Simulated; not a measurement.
# HfOs3W: what a guessed cell relaxes into, part 2 of 3

Aim: relax a trial structure of HfOs3W and see where it ends.

DFT PBE, scalar-relativistic, plane waves, PAW.

## Step 3: Coarse relaxation

The input, input.yaml:

```yaml
crystal:
  lattice:
    - [4.20006218, 0.0, 0.0]
    - [0.0, 4.20006218, 0.0]
    - [0.0, 0.0, 4.20006218]
  atoms:
    - { symbol: Hf, position: [0.0, 0.0, 0.0] }
    - { symbol: Os, position: [0.0, 0.5, 0.5] }
    - { symbol: Os, position: [0.5, 0.5, 0.0] }
    - { symbol: Os, position: [0.5, 0.0, 0.5] }
    - { symbol: W, position: [0.5, 0.5, 0.5] }
basis:
  ecutwfc: 420
kpoints:
  mp_grid: { grid: [4, 4, 4] }
hamiltonian:
  xc: pbe
scf:
  occupations: { method: gaussian, width: 0.1 }
  lower_state_search: "off"
output:
  forces: true
  stress: true
  eigenvalues: true
relax:
  adjacent_minimum: "off"
  f_tol: 0.04
  max_steps: 70
  cell: { stress_tol: 0.4 }
```

The run is started by

```
$ dft run input.yaml --threads 1 --pin off --max-ram 2048MiB --backend cpu --events-out ev --progress --plain --runs-dir out
```

Log:

```text
Warning: RAYON_NUM_THREADS=1 ignored (pool sized by the plan → 1); use --threads N
Engine: dft, aarch64-unknown-linux-gnu
Pseudopotentials: kind: paw
Pseudopotential: Hf, paw, valence charge 26, recommended cutoff 420 eV (normal), Hf.paw
Pseudopotential: Os, paw, valence charge 16, recommended cutoff 420 eV (normal), Os.paw
Pseudopotential: W, paw, valence charge 14, recommended cutoff 420 eV (normal), W.paw
Functional definition: PBE
  parameter kappa = 0.804
  parameter beta = 0.06672455060314922
  exchange = pbe_x(kappa = kappa, mu = beta*pi^2/3)
  correlation = pbe_c(beta = beta)
Crystal: 5 atoms, lattice volume = 74.091 Å³
Basis set: ecut = 420 eV, 1419 PW (Γ), exchange–correlation on 60×60×60 points (8 copies of the dense FFT grid, shifted against one another)
Bands: 53, of which v1, the nominal top of the filled ones, is band 44 counted from 1 (43 counted from 0)
Symmetry: 48 space group operations
Space group: Pm-3m (ITA 221), of the structure as read, at distance tolerance 4.2e-5 Å
k-points: 10 of 64
Non-local potential: Hf, projectors of the file, l = 0: 3, l = 1: 2, l = 2: 2, l = 3: 3
Non-local potential: Os, projectors of the file, l = 0: 3, l = 1: 2, l = 2: 2, l = 3: 1
Non-local potential: W, projectors of the file, l = 0: 3, l = 1: 2, l = 2: 2, l = 3: 1
PAW form: soft (Blöchl's): semilocal exchange-correlation on the pseudo side does not see the compensation charge
PAW one-centre angular grid: Hf, 590 points (default); XC on 64 Gauss nodes
PAW one-centre angular grid: Os, 590 points (default); XC on 64 Gauss nodes
PAW one-centre angular grid: W, 590 points (default); XC on 64 Gauss nodes
Initial density: superposition of atomic densities (neutral atoms: chi_scale 0, normalization atom), corrected by the library's trained network
Initial wavefunctions: pseudopotential atomic-orbital guess
Functional: x = pbe(κ = 0.804, μ = 0.2195149727645171), c = pbe(β = 0.06672455060314922)
SCF iter   1: F=—  HF=-60243.907744 eV  |F-HF|=—  |Δ(HF+E_count)|=         —  Δρ=3.23e-2  dr2=1.07e0  ethr=1.77e-3  ⟨swp⟩=5.6  Hψ=1763  notcnv=0
preconditioner: auto → Kerker (q_TF=auto, 2.808 Å⁻¹)  [metal: Δε(μ)=0.026 eV  Ē_g=11.968 eV  σ=0.100 eV  W_gap=0.14  n_scr=26 (ndim 8)  ℏωp=31.7 eV  f_vac=0.000  D(μ)=2.67/eV (n_scr^D=18)]
SCF iter   2: F=—  HF=-60243.736340 eV  |F-HF|=—  |Δ(HF+E_count)|=   1.71e-1  Δρ=1.69e-2  dr2=3.07e-1  ethr=1.21e-3  ⟨swp⟩=2.0  Hψ=652  notcnv=0  defer=16
preconditioner: auto → Resta (q_TF=auto, 2.808 Å⁻¹)  ε∞=8.0  [insulator: Δε(μ)=0.306 eV  Ē_g=11.994 eV  σ=0.100 eV  W_gap=0.59  n_scr=26 (ndim 8)  ℏωp=31.7 eV  f_vac=0.000  D(μ)=2.63/eV (n_scr^D=18)  ε∞_Penn≈8.0]
SCF iter   3: F=—  HF=-60243.675395 eV  |F-HF|=—  |Δ(HF+E_count)|=   6.09e-2  Δρ=2.20e-3  dr2=2.81e-3  ethr=3.49e-4  ⟨swp⟩=2.0  Hψ=732  notcnv=0  defer=20
SCF iter   4: F=—  HF=-60243.675268 eV  |F-HF|=—  |Δ(HF+E_count)|=   1.27e-4  Δρ=1.10e-3  dr2=7.52e-4  ethr=3.19e-6  ⟨swp⟩=2.2  Hψ=965  notcnv=0  defer=22
SCF iter   5: F=—  HF=-60243.674545 eV  |F-HF|=—  |Δ(HF+E_count)|=   7.23e-4  Δρ=5.02e-4  dr2=2.11e-4  ethr=8.55e-7  ⟨swp⟩=2.2  Hψ=890  notcnv=0  defer=22
SCF iter   6: F=—  HF=-60243.674502 eV  |F-HF|=—  |Δ(HF+E_count)|=   4.25e-5  Δρ=1.36e-4  dr2=1.46e-5  ethr=2.40e-7  ⟨swp⟩=2.1  Hψ=619  notcnv=0  defer=22
SCF iter   7: F=—  HF=-60243.674433 eV  |F-HF|=—  |Δ(HF+E_count)|=   6.91e-5  Δρ=2.78e-5  dr2=6.40e-7  ethr=1.65e-8  ⟨swp⟩=2.2  Hψ=868  notcnv=0  defer=23
SCF iter   8: F=-60243.674433 eV  HF=-60243.674433 eV  |F-HF|=3.04e-9  |Δ(HF+E_count)|=   2.73e-7  Δρ=3.98e-6  dr2=7.15e-9  ethr=1.14e-10  ⟨swp⟩=9.1  Hψ=2083  notcnv=0
SCF 1 converged in 8 iterations: F = -60243.674433 eV  dr2 = 7.15e-9
relax step   1: F+E_penalty+E_count = -60243.67443315 eV  Δ(F+E_penalty+E_count) = +0.000e0 eV  max|allowed force component| = 4.817e-29 eV/Å  Δτ_max = 0.0000 Å  P = +121.113 GPa  Ω = 74.091 Å³  (8 SCF iters, dr2 threshold 1.00e-7 eV, accepted)
Crystal: 5 atoms, lattice volume = 85.464 Å³
Basis set: ecut = 420 eV, 1743 PW (Γ), exchange–correlation on 60×60×60 points (8 copies of the dense FFT grid, shifted against one another)
Initial density: handed on by an earlier stage of this run
Initial wavefunctions: those handed on with the density
iter 1 solved again at ethr=2.61e-4 eV; its pass at ethr=3.10e-3 eV (dr2=2.29e-1 eV) is discarded
SCF iter   1: F=—  HF=-60249.500389 eV  |F-HF|=—  |Δ(HF+E_count)|=         —  Δρ=1.20e-2  dr2=2.25e-1  ethr=2.61e-4  ⟨swp⟩=1.9  Hψ=2462  notcnv=0
preconditioner: auto → Resta (q_TF=auto, 2.742 Å⁻¹)  ε∞=11.7  [insulator: Δε(μ)=0.234 eV  Ē_g=8.514 eV  σ=0.100 eV  W_gap=0.66  n_scr=26 (ndim 8)  ℏωp=27.8 eV  f_vac=0.000  D(μ)=3.38/eV (n_scr^D=26)  ε∞_Penn≈11.7]
SCF iter   2: F=—  HF=-60249.472201 eV  |F-HF|=—  |Δ(HF+E_count)|=   2.82e-2  Δρ=6.56e-3  dr2=6.90e-2  ethr=2.56e-4  ⟨swp⟩=1.5  Hψ=537  notcnv=0
SCF iter   3: F=—  HF=-60249.460748 eV  |F-HF|=—  |Δ(HF+E_count)|=   1.15e-2  Δρ=1.52e-3  dr2=2.34e-3  ethr=7.84e-5  ⟨swp⟩=2.0  Hψ=803  notcnv=0
SCF iter   4: F=—  HF=-60249.456975 eV  |F-HF|=—  |Δ(HF+E_count)|=   3.77e-3  Δρ=1.04e-3  dr2=9.04e-4  ethr=2.66e-6  ⟨swp⟩=3.0  Hψ=1060  notcnv=0
SCF iter   5: F=—  HF=-60249.457102 eV  |F-HF|=—  |Δ(HF+E_count)|=   1.27e-4  Δρ=4.25e-4  dr2=2.25e-4  ethr=1.03e-6  ⟨swp⟩=2.0  Hψ=926  notcnv=0
SCF iter   6: F=—  HF=-60249.456990 eV  |F-HF|=—  |Δ(HF+E_count)|=   1.12e-4  Δρ=7.24e-5  dr2=5.35e-6  ethr=2.56e-7  ⟨swp⟩=2.0  Hψ=901  notcnv=0
SCF iter   7: F=—  HF=-60249.456991 eV  |F-HF|=—  |Δ(HF+E_count)|=   6.55e-7  Δρ=2.40e-5  dr2=5.14e-7  ethr=6.08e-9  ⟨swp⟩=2.0  Hψ=922  notcnv=0
SCF iter   8: F=-60249.456991 eV  HF=-60249.456991 eV  |F-HF|=5.28e-8  |Δ(HF+E_count)|=   2.70e-7  Δρ=7.46e-6  dr2=6.43e-8  ethr=5.68e-10  ⟨swp⟩=5.6  Hψ=2084  notcnv=0
SCF 2 converged in 8 iterations: F = -60249.456991 eV  dr2 = 6.43e-8
relax step   2: F+E_penalty+E_count = -60249.45699055 eV  Δ(F+E_penalty+E_count) = -5.783e0 eV  max|allowed force component| = 1.540e-28 eV/Å  Δτ_max = 0.0000 Å  P = +49.708 GPa  Ω = 85.464 Å³  energy of the carried Pulay correction = -6.829e-3 eV  (8 SCF iters, dr2 threshold 5.00e-7 eV, accepted)
Crystal: 5 atoms, lattice volume = 95.651 Å³
Basis set: ecut = 420 eV, 1863 PW (Γ), exchange–correlation on 60×60×60 points (8 copies of the dense FFT grid, shifted against one another)
iter 1 solved again at ethr=1.96e-4 eV; its pass at ethr=3.10e-3 eV (dr2=1.73e-1 eV) is discarded
SCF iter   1: F=—  HF=-60251.427898 eV  |F-HF|=—  |Δ(HF+E_count)|=         —  Δρ=9.31e-3  dr2=1.71e-1  ethr=1.96e-4  ⟨swp⟩=2.0  Hψ=2319  notcnv=0
preconditioner: auto → Kerker (q_TF=auto, 2.691 Å⁻¹)  [metal: Δε(μ)=0.062 eV  Ē_g=8.038 eV  σ=0.100 eV  W_gap=0.31  n_scr=26 (ndim 8)  ℏωp=26.3 eV  f_vac=0.000  D(μ)=4.18/eV (n_scr^D=32)]
SCF iter   2: F=—  HF=-60251.410503 eV  |F-HF|=—  |Δ(HF+E_count)|=   1.74e-2  Δρ=5.03e-3  dr2=5.09e-2  ethr=1.94e-4  ⟨swp⟩=1.5  Hψ=539  notcnv=0
SCF iter   3: F=—  HF=-60251.405904 eV  |F-HF|=—  |Δ(HF+E_count)|=   4.60e-3  Δρ=1.78e-3  dr2=4.75e-3  ethr=5.78e-5  ⟨swp⟩=2.0  Hψ=868  notcnv=0
SCF iter   4: F=—  HF=-60251.400245 eV  |F-HF|=—  |Δ(HF+E_count)|=   5.66e-3  Δρ=8.53e-4  dr2=7.63e-4  ethr=5.40e-6  ⟨swp⟩=2.0  Hψ=947  notcnv=0
SCF iter   5: F=—  HF=-60251.400306 eV  |F-HF|=—  |Δ(HF+E_count)|=   6.10e-5  Δρ=3.77e-4  dr2=1.11e-4  ethr=8.68e-7  ⟨swp⟩=2.2  Hψ=931  notcnv=0
SCF iter   6: F=—  HF=-60251.400305 eV  |F-HF|=—  |Δ(HF+E_count)|=   1.44e-6  Δρ=8.08e-5  dr2=7.92e-6  ethr=1.26e-7  ⟨swp⟩=2.3  Hψ=883  notcnv=0
SCF iter   7: F=—  HF=-60251.400305 eV  |F-HF|=—  |Δ(HF+E_count)|=   6.54e-7  Δρ=2.98e-5  dr2=1.10e-6  ethr=9.00e-9  ⟨swp⟩=2.0  Hψ=858  notcnv=0
SCF iter   8: F=-60251.400304 eV  HF=-60251.400304 eV  |F-HF|=5.09e-8  |Δ(HF+E_count)|=   9.98e-7  Δρ=5.87e-6  dr2=3.08e-8  ethr=5.68e-10  ⟨swp⟩=6.2  Hψ=2101  notcnv=0
the search or the solves at the SCF's close seem to have found levels that the self-consistency loop had missed (the run counts 1). By its estimate they hold under 1e-12 electrons; where the run keeps them, the occupations were computed again with them
SCF 3 converged in 8 iterations: F = -60251.400304 eV  dr2 = 3.08e-8
relax step   3: F+E_penalty+E_count = -60251.40030437 eV  Δ(F+E_penalty+E_count) = -1.943e0 eV  max|allowed force component| = 1.170e-28 eV/Å  Δτ_max = 0.0000 Å  P = +14.649 GPa  Ω = 95.651 Å³  energy of the carried Pulay correction = -1.218e-2 eV  (8 SCF iters, dr2 threshold 5.00e-7 eV, accepted)
[... 14 lines left out ...]
relax step   4: F+E_penalty+E_count = -60251.67737081 eV  Δ(F+E_penalty+E_count) = -2.771e-1 eV  max|allowed force component| = 1.252e-29 eV/Å  Δτ_max = 0.0000 Å  P = -0.906 GPa  Ω = 102.596 Å³  energy of the carried Pulay correction = -1.547e-2 eV  (8 SCF iters, dr2 threshold 5.00e-7 eV, accepted)
[... 11 lines left out ...]
relax step   5: F+E_penalty+E_count = -60251.67891551 eV  Δ(F+E_penalty+E_count) = -1.545e-3 eV  max|allowed force component| = 1.938e-29 eV/Å  Δτ_max = 0.0000 Å  P = +0.037 GPa  Ω = 102.110 Å³  energy of the carried Pulay correction = -1.525e-2 eV  (6 SCF iters, dr2 threshold 5.00e-7 eV, accepted)
[... 12 lines left out ...]
relax step   6: F+E_penalty+E_count = -60251.74341617 eV  Δ(F+E_penalty+E_count) = -6.450e-2 eV  max|allowed force component| = 2.603e-29 eV/Å  Δτ_max = 0.0000 Å  P = +1.328 GPa  Ω = 102.110 Å³  stress off target by 1.33e0 GPa  SCF on the basis re-selected at this cell (its energy is not comparable with the rows above)  (7 SCF iters)
[... 12 lines left out ...]
relax step   7: F+E_penalty+E_count = -60251.74626131 eV  Δ(F+E_penalty+E_count) = -2.845e-3 eV  max|allowed force component| = 5.238e-29 eV/Å  Δτ_max = 0.0000 Å  P = +0.121 GPa  Ω = 102.793 Å³  energy of the carried Pulay correction = -2.275e-4 eV  (6 SCF iters, dr2 threshold 5.00e-7 eV, accepted)
iter 1 solved again at ethr=1.86e-7 eV; its pass at ethr=3.10e-3 eV (dr2=1.64e-4 eV) is discarded
SCF iter   1: F=—  HF=-60251.746508 eV  |F-HF|=—  |Δ(HF+E_count)|=         —  Δρ=2.99e-5  dr2=6.64e-8  ethr=1.86e-7  ⟨swp⟩=3.0  Hψ=2880  notcnv=0
eigensolver tolerance schedule: the retry pair's looser diagonalisation over-reported the residual by 2461.00 of it (diagonalisation noise at 0.17 of the residual, at the tolerance the schedule requests for it); recorded, not acted on — ethr = c·dr2/N_el stays at c = 1.0e-1
preconditioner: auto → Kerker (q_TF=auto, 2.659 Å⁻¹)  [metal: Δε(μ)=0.037 eV  Ē_g=7.805 eV  σ=0.100 eV  W_gap=0.20  n_scr=26 (ndim 8)  ℏωp=25.4 eV  f_vac=0.000  D(μ)=4.66/eV (n_scr^D=32)]
SCF iter   2: F=—  HF=-60251.746477 eV  |F-HF|=—  |Δ(HF+E_count)|=   3.08e-5  Δρ=1.54e-5  dr2=2.06e-8  ethr=7.55e-11  ⟨swp⟩=2.7  Hψ=1001  notcnv=0
SCF iter   3: F=—  HF=-60251.746478 eV  |F-HF|=—  |Δ(HF+E_count)|=   5.69e-7  Δρ=6.03e-6  dr2=5.72e-9  ethr=2.35e-11  ⟨swp⟩=2.0  Hψ=760  notcnv=0
iter 4 did not close the SCF: its close was put off for the readings that it lacked (scf_convergence_deferred on its scf_iter line)
SCF iter   4: F=-60251.746478 eV  HF=-60251.746478 eV  |F-HF|=4.44e-10  |Δ(HF+E_count)|=   9.16e-8  Δρ=8.37e-7  dr2=8.08e-10  ethr=6.49e-12  ⟨swp⟩=2.0  Hψ=600  notcnv=0
iter 5 did not close the SCF: its close was put off for the readings that it lacked (scf_convergence_deferred on its scf_iter line)
SCF iter   5: F=-60251.746478 eV  HF=-60251.746478 eV  |F-HF|=0.00e0  |Δ(HF+E_count)|=  5.53e-10  Δρ=2.55e-7  dr2=6.95e-11  ethr=1.00e-12  ⟨swp⟩=2.0  Hψ=727  notcnv=0
SCF iter   6: F=-60251.746478 eV  HF=-60251.746478 eV  |F-HF|=2.91e-11  |Δ(HF+E_count)|=  1.46e-11  Δρ=5.84e-8  dr2=4.48e-12  ethr=1.00e-12  ⟨swp⟩=2.0  Hψ=1468  notcnv=0
SCF 8 converged in 6 iterations: F = -60251.746478 eV  dr2 = 4.48e-12
relax step   8: F+E_penalty+E_count = -60251.74647803 eV  Δ(F+E_penalty+E_count) = -2.167e-4 eV  max|allowed force component| = 7.405e-29 eV/Å  Δτ_max = 0.0000 Å  P = +0.116 GPa  Ω = 102.793 Å³  stress off target by 1.16e-1 GPa  SCF on the basis re-selected at this cell (its energy is not comparable with the rows above)  (6 SCF iters)
basis re-selected at this cell: Δ(F+E_penalty+E_count) = -2.167e-4 eV, ΔP = -0.005 GPa vs the last step (what re-selecting the basis moved, of the pressure what is left beyond the Pulay correction that the steps carried, after the strain that the cell walked since its last selection, with what the two solves' SCF thresholds leave and, on support functions, any second-order correction that the steps lacked; it is no measure of the basis error at this ecutwfc). This SCF's stress stands 1.16e-1 GPa from its target on what of the cell is left free (relax.cell.stress_tol is 4.00e-1 GPa) and its largest allowed force component is 7.40e-29 eV/Å (relax.f_tol is 4.00e-2 eV/Å): within both
SCF converged after 6 iterations
Free energy (F): -60251.746478 eV
Harris-Foulkes:  -60251.746478 eV  (|F-HF|=2.91e-11)
Internal energy: -60251.723155 eV  (E = F + TS)
E sigma→0 (E₀):  -60251.734817 eV
Entropy (-TS):   -0.023323 eV (-4.665 meV/atom)
Fermi energy:    17.695683 eV
--- Per-component energies (eV) ---
  E_band       = -775.219544
  E_kinetic    = 2556.731517
  E_local      = -10228.677656  (includes V_loc(G=0)·N_el)
  E_nonlocal   = -1246.790214
  E_hartree    = 4407.263967
  E_xc         = -1358.809492
  E_vxc        = -1345.771810  (∫ρ·V_xc dr)
  E_paw        = -42524.235521  (= ΣΔE_a)
  E_vpaw       = 674.761088  (= ΣTr[D̂ρ^β])
  E_aug_tail   = -0.000292  (compensation charges beyond the density's cutoff)
  E_ewald      = -11857.205464
  E_smearing   = -0.023323  (= −TS)
  E_closure    = 0.000000  (closes the sum)
  Σ components = -60251.746478   (vs F -60251.746478, Δ=0.00e0)
--- Forces (eV/Å), atoms counted from 1 ---
  atom   1  Hf     0.00000000    -0.00000000    -0.00000000
  atom   2  Os     0.00000000    -0.00000000     0.00000000
  atom   3  Os    -0.00000000    -0.00000000    -0.00000000
  atom   4  Os    -0.00000000     0.00000000    -0.00000000
  atom   5  W      0.00000000    -0.00000000     0.00000000
  max |Σ_I F_I| component: 1.77e-28 eV/Å
--- Stress (GPa, compression-positive) ---
        0.115790      -0.000000      -0.000000
       -0.000000       0.115790       0.000000
       -0.000000       0.000000       0.115790
  P = ⅓ Tr σ = 0.1158 GPa (1.158 kbar)
--- Band table (eV; the first three rows and the last of 10) ---
  k-point 0: bands = ["-68.2031", "-68.1945", "-68.1945", "-56.4704", "-45.9823", "-28.2334", "-28.2334", "-28.2334", "-27.5197", "-27.5197", "-27.5197", "-27.5107", "-27.5107", "-27.5107", "-20.6877", "-20.6877", "-20.6877", "-14.4768", "-14.4768", "-14.4768", "4.0243", "4.0243", "4.0243", "4.0284", "4.0284", "4.0284", "4.0371", "9.3103", "11.5321", "11.5321", "11.6570", "11.6570", "11.6570", "12.7850", "13.8990", "13.8990", "15.8620", "15.8620", "15.8620", "17.8179", "17.8179", "17.8179", "18.1807", "18.3763", "18.3763", "18.3763", "18.8639", "18.8639", "20.5796", "20.5796", "20.5796", "21.4338", "21.4338"]
  k-point 1: bands = ["-68.2018", "-68.1952", "-68.1945", "-56.4722", "-45.9823", "-28.2316", "-28.2316", "-28.1464", "-27.5236", "-27.5191", "-27.5191", "-27.5126", "-27.5126", "-27.5109", "-20.8538", "-20.6909", "-20.6909", "-14.4797", "-14.4771", "-14.4771", "4.0237", "4.0244", "4.0244", "4.0279", "4.0283", "4.0283", "4.0369", "9.8266", "11.5756", "11.7382", "12.1067", "12.1067", "12.1375", "13.3226", "13.9477", "14.2989", "15.6512", "16.0929", "16.0929", "16.2557", "16.2557", "16.6912", "17.6802", "17.8188", "18.6400", "18.6400", "18.9455", "19.0466", "20.2067", "20.5971", "20.9894", "21.1318", "21.1318"]
  k-point 2: bands = ["-68.2002", "-68.1964", "-68.1945", "-56.4741", "-45.9823", "-28.2298", "-28.2298", "-28.0548", "-27.5289", "-27.5177", "-27.5177", "-27.5152", "-27.5152", "-27.5112", "-21.0217", "-20.6941", "-20.6941", "-14.4826", "-14.4774", "-14.4774", "4.0230", "4.0244", "4.0244", "4.0274", "4.0283", "4.0283", "4.0367", "10.4302", "11.6161", "11.8262", "12.3807", "12.8063", "12.8063", "13.7407", "14.9770", "15.0395", "15.0395", "15.2526", "15.4396", "15.9477", "16.4389", "16.4389", "16.7782", "17.8197", "18.1705", "18.1705", "18.3539", "18.8101", "19.2502", "19.3148", "20.6199", "20.8508", "20.8508"]
  k-point 9: bands = ["-68.1964", "-68.1964", "-68.1964", "-56.4815", "-45.9822", "-28.0855", "-28.0393", "-28.0393", "-27.5545", "-27.5545", "-27.5545", "-27.4816", "-27.4816", "-27.4816", "-21.0362", "-21.0362", "-21.0362", "-14.4798", "-14.4798", "-14.4798", "4.0238", "4.0238", "4.0238", "4.0289", "4.0289", "4.0289", "4.0366", "12.9209", "12.9209", "12.9209", "13.4037", "14.8767", "14.8767", "14.8767", "15.3814", "15.3814", "15.3814", "15.6440", "15.8524", "15.8524", "15.8524", "16.5977", "16.5977", "16.9877", "16.9877", "17.8304", "17.8304", "17.8304", "18.4264", "18.4264", "18.4264", "19.6261", "19.6261"]
--- Relaxed structure (6 steps of the walk, 6 accepted, 2 SCFs on fresh bases) ---
  F+E_penalty+E_count = -60251.74647803 eV   max|allowed force component| = 7.405e-29 eV/Å   (the final SCF, on the basis selected at the relaxed cell)
  cell:  # Å, volume = 102.7933 Å³
    - [4.68441064646554, 2.902938155758677e-33, -7.5432256155166735e-34]
    - [2.389356837255414e-33, 4.68441064646554, 0.0]
    - [-2.8086478355647187e-33, 0.0, 4.68441064646554]
  atoms:
    - { symbol: Hf, position: [1.3529553088836737e-35, -1.4926691382661937e-37, 7.403638936567993e-37] }
    - { symbol: Os, position: [-5.5766119090065346e-36, 0.49999999999999994, 0.49999999999999994] }
    - { symbol: Os, position: [0.49999999999999994, 0.49999999999999994, -1.5523759060797467e-37] }
    - { symbol: Os, position: [0.49999999999999994, 7.4633457022269535e-37, 0.49999999999999994] }
    - { symbol: W, position: [0.49999999999999994, 0.49999999999999994, 0.49999999999999994] }
```

Wall time 25 s (1 thread of Arm Neoverse V2, shared host); peak memory 0.41 GiB.

Step by step:

| step | E - E(step 1) (eV/cell) | largest force component (eV/Å) | pressure (GPa) | volume (Å³) |
| --- | --- | --- | --- | --- |
| 1 | 0.0000 | 0.0000 | 121.11 | 74.09 |
| 2 | -5.7826 | 0.0000 | 49.71 | 85.46 |
| 3 | -7.7259 | 0.0000 | 14.65 | 95.65 |
| 4 | -8.0029 | 0.0000 | -0.91 | 102.60 |
| 5 | -8.0045 | 0.0000 | 0.04 | 102.11 |
| 6 | -8.0690 | 0.0000 | 1.33 | 102.11 |
| 7 | -8.0718 | 0.0000 | 0.12 | 102.79 |
| 8 | -8.0720 | 0.0000 | 0.12 | 102.79 |

Step 1 is the start. Steps 6, 8 each repeat the geometry before them on a plane-wave basis chosen anew, so the energy can jump there without any move.

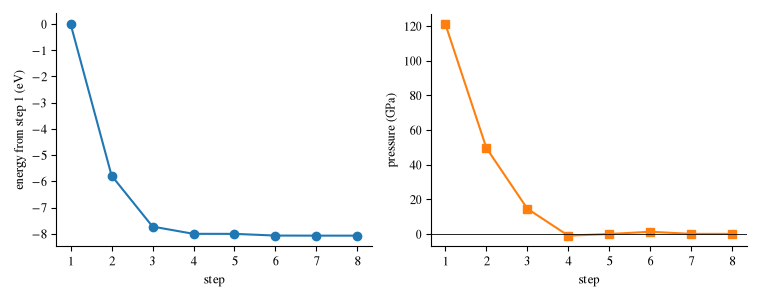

Energy and pressure along the relaxation.

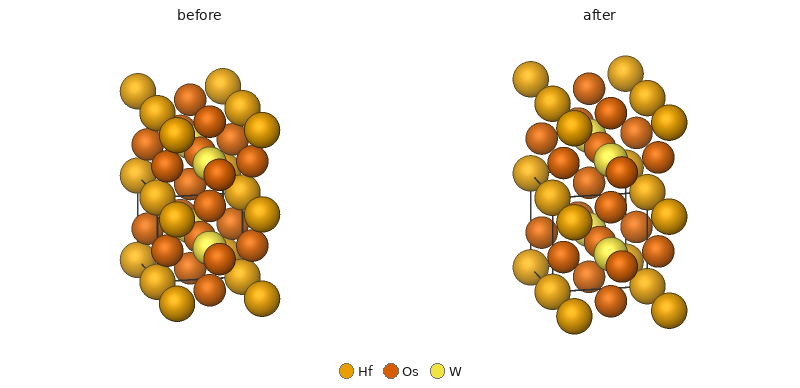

The structure before (left) and after (right) the relaxation, drawn at the same scale.

|  | before | after | change |
| --- | --- | --- | --- |
| a (Å) | 4.200 | 4.684 | +11.5 % |
| b (Å) | 4.200 | 4.684 | +11.5 % |
| c (Å) | 4.200 | 4.684 | +11.5 % |
| volume (Å³/atom) | 14.82 | 20.56 | +38.7 % |
| shortest distance (Å) | 2.100 | 2.342 | +11.5 % |
| space group (0.01 Å) | Pm-3m | Pm-3m | same |

The run keeps the 48 symmetry operations of the start, so it could not have lowered the symmetry.

(Continued in part 3 of 3.)
